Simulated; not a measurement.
# MnB: how its magnetic order melts

MnB, orthorhombic, space group Pnma (No. 62), a = 5.563 Å, b = 2.977 Å and c = 4.147 Å. Exchange couplings were computed with PBE (a plane-wave cutoff of 420 eV and 6 × 10 × 8 k-points), in the ferromagnetic state. A classical Heisenberg model with these couplings (pairs out to 9.3 Å, 768 spins in a periodic cell) was then sampled by Monte Carlo. The order parameter is 1 when all spins follow the pattern of the state that the couplings come from.

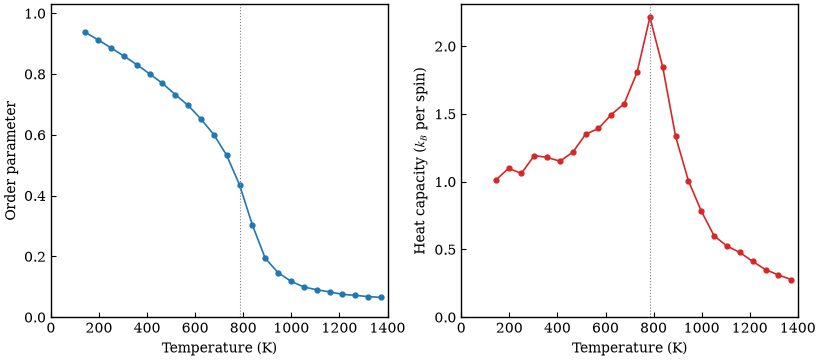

The heat capacity is highest at 785 K, and the order parameter falls through one half at 749 K. Mean-field theory with the same couplings gives 1194 K, 52 % more: it leaves out fluctuations, and the small cell moves the peak down by a few per cent too. The heat capacity tends to about 1 k_B per spin at low temperature, as it must for classical spins; real, quantum spins freeze out and it goes to zero. The measured Curie temperature is about 546 K (PMC5338324); the peak computed here lies 44 % above it.

The run (SCF, exchange couplings and bands, from a saved state, PBE, spin-polarised, MnB, 8 atoms, k-mesh 6×10×8, cutoff 420 eV) took 14 min on 8 threads of Arm Neoverse V2, shared host. The earlier runs whose files it reads are not counted.
